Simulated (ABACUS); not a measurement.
# Band-structure run of Fe (part 1 of 2)

System: Fe (2 atoms in the cell).
Method: Kohn-Sham DFT of a periodic cell, PBEsol, SPMS ONCV 1.0 PBE, spin-polarised (ABACUS 3.10.1).

The structure derives from a Materials Project entry.

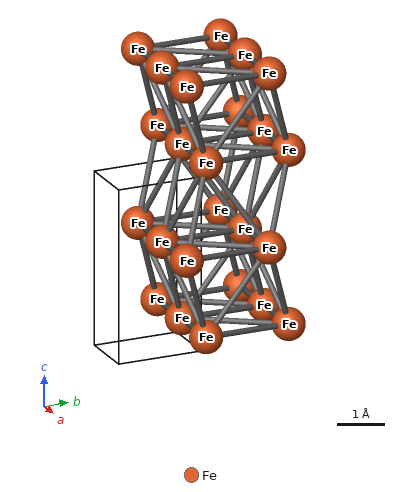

**Figure 1.** The input geometry (ball-and-stick view of the cell of the calculation, repeated 3 × 2 × 2, seen slightly off an axis). Near neighbours in the crystal (not all of them lie inside the picture): Fe has 12 Fe at 2.38 to 2.43 Å.

Input file
```
INPUT_PARAMETERS
suffix              Fe
calculation         scf
basis_type          pw
pseudo_dir          ./
symmetry            1
dft_functional      pbesol
ecutwfc             90
pseudo_rcut         10
nspin               2
nbands              29
ks_solver           dav
smearing_method     fd
smearing_sigma      0.00367493
scf_thr             1e-08
scf_nmax            100
mixing_type         broyden
mixing_beta         0.4
cal_force           1
cal_stress          1
out_chg             1
kpar                4
```

File STRU
```
ATOMIC_SPECIES
Fe 55.8450 26_Fe_16_2.0_2.5_pbe_n_v1.0.upf

LATTICE_CONSTANT
1.8897261246

LATTICE_VECTORS
2.4341575853 0.0000000000 0.0000000000
-1.2170787927 2.1080423057 0.0000000000
0.0000000000 0.0000000000 3.8419344700

ATOMIC_POSITIONS
Direct

Fe
0.0
2
0.6666666667 0.3333333333 0.7500000000 1 1 1 mag 3
0.3333333333 0.6666666667 0.2500000000 1 1 1 mag 3
```

File KPT
```
K_POINTS
0
Gamma
10 10 6 0 0 0
```

Hardware: 4 threads of Intel Xeon (Granite Rapids), 16 GiB of memory available, shared host.

Launch command:
```bash
OMP_NUM_THREADS=1 mpirun -np 4 abacus > log
```

The program's output
```
ABACUS v3.10.1

               Atomic-orbital Based Ab-initio Computation at UStc

 ------------------------------------------------------------------------------------

 READING GENERAL INFORMATION
                           global_out_dir = OUT.Fe/
                           global_in_card = INPUT
                               pseudo_dir = ./
                              orbital_dir =
                                    DSIZE = 4
                                    GSIZE = 1

 READING UNITCELL INFORMATION
                                    ntype = 1
                  lattice constant (Bohr) = 1.88973
              lattice constant (Angstrom) = 1

 READING ATOM TYPE 1
                               atom label = Fe
                      L=0, number of zeta = 1
                      L=1, number of zeta = 1
                      L=2, number of zeta = 1
             number of atom for this type = 2
               magnetization of element 1 = 3

                        TOTAL ATOM NUMBER = 2
DIRECT COORDINATES
    atom                   x                   y                   z     mag                  vx                  vy                  vz
taud_Fe1            0.6666666667        0.3333333333        0.7500000000  3.0000        0.0000000000        0.0000000000        0.0000000000
taud_Fe2            0.3333333333        0.6666666667        0.2500000000  3.0000        0.0000000000        0.0000000000        0.0000000000

                          Volume (Bohr^3) = 133.038
                             Volume (A^3) = 19.7141

 Lattice vectors: (Cartesian coordinate: in unit of a_0)
             +2.43416                  +0                  +0
             -1.21708            +2.10804                  +0
                   +0                  +0            +3.84193
 Reciprocal vectors: (Cartesian coordinate: in unit of 2 pi/a_0)
             +0.41082           +0.237187                  -0
                   -0           +0.474374                  -0
                   +0                  -0           +0.260286
 The esolver type has been set to : ksdft_pw

                PAO radial cut off (Bohr) = 10

 Read in pseudopotential file is 26_Fe_16_2.0_2.5_pbe_n_v1.0.upf
                     pseudopotential type = NC
          exchange-correlation functional = PBE
                 nonlocal core correction = 1
                        valence electrons = 16
                                     lmax = 2
                           number of zeta = 4
                     number of projectors = 6
                           L of projector = 0
                           L of projector = 0
                           L of projector = 1
                           L of projector = 1
                           L of projector = 2
                           L of projector = 2
 XC functional updated to : pbesol
          exchange-correlation functional = PBESOL
     initial pseudo atomic orbital number = 20
 The readin total magnetization is 6

 SETUP THE ELECTRONS NUMBER
            electron number of element Fe = 16
      total electron number of element Fe = 32
            AUTOSET number of electrons:  = 32
                           occupied bands = 16
                                   NBANDS = 29
                                   NLOCAL = 18

%%%%%%%%%%%%%%%%%%%%%%%%%%%%%%%%%%%%%%%%%%%%%%%%%%%%%%%%%%%%%%%%%%%%%%%%%%%%%%%%%%%%%%%%%%%%%%%%%%%%%%%%%%
 Warning: the number of valence electrons in pseudopotential > 8 for Fe: [Ar] 3d6 4s2
 Pseudopotentials with additional electrons can yield (more) accurate outcomes, but may be less efficient.
 If you're confident that your chosen pseudopotential is appropriate, you can safely ignore this warning.
%%%%%%%%%%%%%%%%%%%%%%%%%%%%%%%%%%%%%%%%%%%%%%%%%%%%%%%%%%%%%%%%%%%%%%%%%%%%%%%%%%%%%%%%%%%%%%%%%%%%%%%%%%

 SETUP THE PLANE WAVE BASIS
 energy cutoff for charge/potential (unit:Ry) = 360
            fft grid for charge/potential = [ 27, 27, 45 ]
                        fft grid division = [ 1, 1, 1 ]
        big fft grid for charge/potential = [ 27, 27, 45 ]
                                     nbxx = 32805
                                     nrxx = 32805

 SETUP PLANE WAVES FOR CHARGE/POTENTIAL
                    number of plane waves = 15319
                         number of sticks = 517

 PARALLEL PW FOR CHARGE/POTENTIAL
     PROC   COLUMNS(POT)             PW
        1            517          15319
 --------------- sum -------------------
        1            517          15319
                            number of |g| = 796
                                  max |g| = 32.5583
                                  min |g| = 0

----------- Double Check Mixing Parameters Begin ------------
mixing_type: broyden
mixing_beta: 0.4
mixing_gg0: 1
mixing_gg0_min: 0.1
mixing_beta_mag: 1.6
mixing_gg0_mag: 0
mixing_ndim: 8
----------- Double Check Mixing Parameters End ------------

 LATTICE VECTORS: (CARTESIAN COORDINATE: IN UNIT OF A0)
             +2.43416                  +0                  +0
             -1.21708            +2.10804                  +0
                   +0                  +0            +3.84193
                       right hand lattice = 1
                                   NORM_A = 2.43416
                                   NORM_B = 2.43416
                                   NORM_C = 3.84193
                           ALPHA (DEGREE) = 90
                           BETA  (DEGREE) = 90
                           GAMMA (DEGREE) = 120

 The lattice vectors have been changed (STRU_SIMPLE.cif)

(for optimal symmetric configuration:)
                             BRAVAIS TYPE = 4
                     BRAVAIS LATTICE NAME = 04. Hexagonal cell
                                    ibrav = 4
                                    IBRAV = 4
                                  BRAVAIS = HEXAGONAL CELL
                       LATTICE CONSTANT A = 2.43416
                                C/A RATIO = 1.57834
Original cell was already a primitive cell.
                        ROTATION MATRICES = 24
              PURE POINT GROUP OPERATIONS = 12
                   SPACE GROUP OPERATIONS = 24
                                       C2 = 3
                                       C3 = 2
                                       C4 = 0
                                       C6 = 0
                                       S1 = 3
                                       S3 = 0
                                       S4 = 0
                                       S6 = 2
                              POINT GROUP = D_3d
                                       C2 = 7
                                       C3 = 2
                                       C4 = 0
                                       C6 = 2
                                       S1 = 7
                                       S3 = 2
                                       S4 = 0
                                       S6 = 2
               POINT GROUP IN SPACE GROUP = D_6h

 SETUP K-POINTS
                                    nspin = 2
                   Input type of k points = Monkhorst-Pack(Gamma)
                                   nkstot = 600
                       right hand lattice = 1
(for reciprocal lattice: )
                             BRAVAIS TYPE = 4
                     BRAVAIS LATTICE NAME = 04. Hexagonal cell
                                    ibrav = 4
                       right hand lattice = 1
(for k-lattice: )
                             BRAVAIS TYPE = 4
                     BRAVAIS LATTICE NAME = 04. Hexagonal cell
                                    ibrav = 4
                       right hand lattice = 1
                        ROTATION MATRICES = 24
                               nkstot_ibz = 56
K-POINTS REDUCTION ACCORDING TO SYMMETRY
     IBZ    DIRECT_X    DIRECT_Y    DIRECT_Z  WEIGHT  ibz2bz
       1  0.00000000  0.00000000  0.00000000  0.0017       0
       2 -0.10000000  0.10000000  0.00000000  0.0100       1
       3 -0.20000000  0.20000000  0.00000000  0.0100       2
       4 -0.30000000  0.30000000  0.00000000  0.0100       3
       5 -0.40000000  0.40000000  0.00000000  0.0100       4
       6  0.50000000  0.50000000  0.00000000  0.0050       5
       7 -0.10000000  0.20000000  0.00000000  0.0100      11
       8 -0.20000000  0.30000000  0.00000000  0.0200      12
       9 -0.30000000  0.40000000  0.00000000  0.0200      13
      10  0.50000000  0.40000000  0.00000000  0.0200      14
      11 -0.20000000  0.40000000  0.00000000  0.0100      22
      12  0.50000000  0.30000000  0.00000000  0.0200      23
      13  0.40000000  0.40000000  0.00000000  0.0100      24
      14  0.40000000  0.30000000  0.00000000  0.0100      33
      15  0.00000000  0.00000000  0.16666667  0.0033     100
      16 -0.10000000  0.10000000  0.16666667  0.0200     101
      17 -0.20000000  0.20000000  0.16666667  0.0200     102
      18 -0.30000000  0.30000000  0.16666667  0.0200     103
      19 -0.40000000  0.40000000  0.16666667  0.0200     104
      20  0.50000000  0.50000000  0.16666667  0.0100     105
      21 -0.10000000  0.20000000  0.16666667  0.0200     111
      22 -0.20000000  0.30000000  0.16666667  0.0400     112
      23 -0.30000000  0.40000000  0.16666667  0.0400     113
      24  0.50000000  0.40000000  0.16666667  0.0400     114
      25 -0.20000000  0.40000000  0.16666667  0.0200     122
      26  0.50000000  0.30000000  0.16666667  0.0400     123
      27  0.40000000  0.40000000  0.16666667  0.0200     124
      28  0.40000000  0.30000000  0.16666667  0.0200     133
      29  0.00000000  0.00000000  0.33333333  0.0033     200
      30 -0.10000000  0.10000000  0.33333333  0.0200     201
[... 26 further k points ...]

                               nkstot now = 56
[... K-POINTS DIRECT COORDINATES: 56 rows ...]

           k-point number in this process = 14
       minimum distributed K point number = 14
[... stars of the k points ...]
                             nks(nspin=2) = 28
                          nkstot(nspin=2) = 112

[... K-POINTS CARTESIAN COORDINATES: 28 rows ...]

[... K-POINTS DIRECT COORDINATES: 28 rows ...]

 SETUP PLANE WAVES FOR WAVE FUNCTIONS
     energy cutoff for wavefunc (unit:Ry) = 90
              fft grid for wave functions = [ 27, 27, 45 ]
                    number of plane waves = 2851
                         number of sticks = 163

 PARALLEL PW FOR WAVE FUNCTIONS
     PROC   COLUMNS(POT)             PW
        1            163           2851
 --------------- sum -------------------
        1            163           2851

 SETUP NONLOCAL PSEUDOPOTENTIALS IN PLANE WAVE BASIS
 Fe non-local projectors:
 projector 1 L=0
 projector 2 L=0
 projector 3 L=1
 projector 4 L=1
 projector 5 L=2
 projector 6 L=2
      TOTAL NUMBER OF NONLOCAL PROJECTORS = 36

 Init Non-Local PseudoPotential table :
 Init Non-Local-Pseudopotential done.

                                     npwx = 1929

 Make real space PAO into reciprocal space.
       max mesh points in Pseudopotential = 1001
     dq(describe PAO in reciprocal space) = 0.01
                                    max q = 1143

 number of pseudo atomic orbitals for Fe is 4
WARNING: norm of atomic wavefunction # 4 of atomic type Fe is 0.999905, renormalized

 -------------------------------------------
 SELF-CONSISTENT
 -------------------------------------------
                                 init_chg = atomic

 PW ALGORITHM --------------- ION=   1  ELEC=   1--------------------------------
 Notice: Threshold on eigenvalues was too large.
 hsover_error=0.32 > DRHO=0.166167
 Origin diag ethr = 0.01
 New diag ethr = 0.000519271
          total magnetism (Bohr mag/cell) = 3.58816
       absolute magnetism (Bohr mag/cell) = 3.60382
                        nelec for spin up = 17.7941
                      nelec for spin down = 14.2059

 Density error is 0.166812960832
                          Error Threshold = 0.000519271397387
----------------------------------------------------------
     Energy           Rydberg                 eV
----------------------------------------------------------
 E_KohnSham     -467.8146790308      -6364.9452428599
 E_Harris       -471.6099246529      -6416.5822086299
 E_Fermi        1.7833425982         24.2636208212
----------------------------------------------------------

 PW ALGORITHM --------------- ION=   1  ELEC=   2--------------------------------
          total magnetism (Bohr mag/cell) = 1.68373662581
       absolute magnetism (Bohr mag/cell) = 1.91681972529
                        nelec for spin up = 16.8418683129
                      nelec for spin down = 15.1581316871

 Density error is 0.0281042091991
                          Error Threshold = 0.000521290502599
----------------------------------------------------------
     Energy           Rydberg                 eV
----------------------------------------------------------
 E_KohnSham     -467.8764729737      -6365.7859925848
 E_Harris       -469.1730292857      -6383.4265462062
 E_Fermi        1.7464750170         23.7620116464
----------------------------------------------------------

 PW ALGORITHM --------------- ION=   1  ELEC=   3--------------------------------
          total magnetism (Bohr mag/cell) = 0.937697238713
       absolute magnetism (Bohr mag/cell) = 1.04753463413
                        nelec for spin up = 16.4688486194
                      nelec for spin down = 15.5311513806

 Density error is 0.00636721627874
                          Error Threshold = 8.78256537472e-05
----------------------------------------------------------
     Energy           Rydberg                 eV
----------------------------------------------------------
 E_KohnSham     -467.8875135478      -6365.9362073025
 E_Harris       -468.3201310690      -6371.8222706452
 E_Fermi        1.7363959707         23.6248791864
----------------------------------------------------------

 PW ALGORITHM --------------- ION=   1  ELEC=   4--------------------------------
          total magnetism (Bohr mag/cell) = 0.207753390763
       absolute magnetism (Bohr mag/cell) = 0.226174041477
                        nelec for spin up = 16.1038766954
                      nelec for spin down = 15.8961233046

 Density error is 0.000491797477764
                          Error Threshold = 1.98975508711e-05
----------------------------------------------------------
     Energy           Rydberg                 eV
----------------------------------------------------------
 E_KohnSham     -467.8972972386      -6366.0693212440
 E_Harris       -467.6540182843      -6362.7593412624
 E_Fermi        1.7297002298         23.5337789566
----------------------------------------------------------
```
